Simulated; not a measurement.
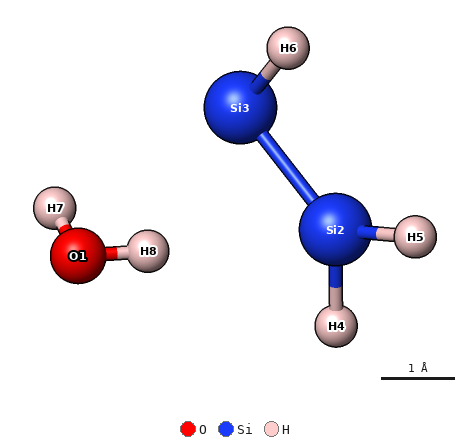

**Figure 1.** The input geometry (ball-and-stick view, seen at a tilt; atoms are numbered from 1 in the order of the input). Bond lengths as drawn: H–O 0.96 to 0.98 Å, H–Si 1.50 to 1.54 Å and Si–Si 2.19 Å.

# Run report: Si2H5O (charge −1), single-point calculation

System: Si2H5O, charge −1.
Method: RHF-CCSD(T), frozen core/def2-TZVPPD.

The geometry comes from this level: PBE0-D4/def2-TZVPD.

Output:
```
Functional definition: HF
  name "HF"
  cite "Fock, Z. Phys. 61, 126 (1930) doi:10.1007/BF01340294"
  parent pbe
  exchange = exact_x
  correlation = 0
1251 factors; integrals over basis functions are off by at most 1.0e-3 eV
mean field evaluation 1: about -17839.2166 eV, gradient 2.0e1 eV
mean field evaluation 2: about -17839.3517 eV, gradient 2.0e1 eV
mean field evaluation 4: about -17840.8616 eV, gradient 3.2e0 eV
mean field evaluation 8: about -17840.9144 eV, gradient 3.2e-1 eV
mean field evaluation 16: about -17840.9161 eV, gradient 2.2e-6 eV
mean field -17840.91606192 eV, -655.6415722684 hartree, gradient 2.2e-6 eV, S^2 0.000000; 0 other end points of the search recorded, 0 dependent functions left out; unrestricted orbitals would lower it
11 core orbitals not correlated: weight in the atoms' cores, before any rotation towards them, 1.000 or more for the frozen orbitals, at most 0.000 for the correlated occupied ones
reference -17840.91606192 eV, -655.6415722684 hartree; 10, 10 occupied and 200, 200 virtual orbitals, 1251 factors
second order -14.43184640 eV of doubles, -0.00000000 eV of singles
cycle   1  -14.99422283 eV  change   -5.6e-1 eV  update   1.0e-1
cycle   2  -15.43678262 eV  change   -4.4e-1 eV  update   3.4e-2
cycle   3  -15.52061970 eV  change   -8.4e-2 eV  update   1.7e-2
cycle   4  -15.51085788 eV  change    9.8e-3 eV  update   5.2e-3
cycle   5  -15.50933385 eV  change    1.5e-3 eV  update   2.3e-3
cycle   6  -15.50927025 eV  change    6.4e-5 eV  update   9.7e-4
cycle   7  -15.50882432 eV  change    4.5e-4 eV  update   4.4e-4
cycle   8  -15.50891052 eV  change   -8.6e-5 eV  update   2.0e-4
cycle   9  -15.50900695 eV  change   -9.6e-5 eV  update   7.8e-5
cycle  10  -15.50898403 eV  change    2.3e-5 eV  update   2.8e-5
cycle  11  -15.50897845 eV  change    5.6e-6 eV  update   1.2e-5
```

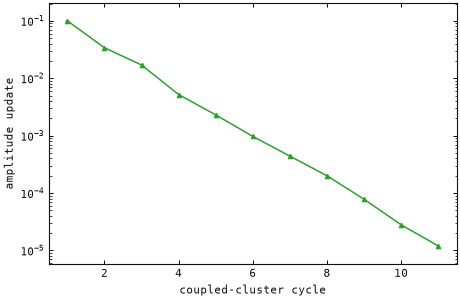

**Figure 2.** Convergence of the coupled-cluster equations: amplitude update against the coupled-cluster cycle. The residual falls at every step.

```
perturbative correction -0.70029522 eV, -0.0257353747 hartree
Total energy: -17857.12533560 eV, -656.2372520889 hartree
```

This output came from the following input.

Input file:
```yaml
crystal:
  periodic: [false, false, false]
  atoms:
    - {symbol: O, position_ang: [1.547118, -1.571774, 0.894753]}
    - {symbol: Si, position_ang: [-0.667498, 0.756132, -1.177411]}
    - {symbol: Si, position_ang: [-1.489116, 0.306591, 0.802985]}
    - {symbol: H, position_ang: [-0.752819, -0.158283, -2.369426]}
    - {symbol: H, position_ang: [0.014824, 1.997456, -1.688115]}
    - {symbol: H, position_ang: [-0.989535, 1.675591, 1.292496]}
    - {symbol: H, position_ang: [0.804487, -1.782956, 1.470952]}
    - {symbol: H, position_ang: [1.143977, -0.870494, 0.349979]}
basis:
  gaussian: {orbitals: "def2-TZVPPD.json"}
total_charge: -1
correlation: {method: ccsd_t}
```

Command:
```bash
dft run in.yaml --threads 2 --pin off --events-out ev --progress --plain --max-ram 4352MiB
```

Results in brief:

| quantity | value |
| --- | --- |
| outcome | converged |
| total energy | −17857.1253 eV |
| mean-field energy | −17840.9161 eV |
| CCSD correlation | −15.5090 eV |
| (T) correction | −0.7003 eV |
| T1 diagnostic | 0.016 |
| SCF solution under orbital rotations | stable within restricted orbitals |
| hardware | 2 threads of Arm Neoverse V2, 23 GiB of memory available, shared host |
| wall time | 72 s (CPU time 2.4 min) |
| peak memory | 3.1 GiB |
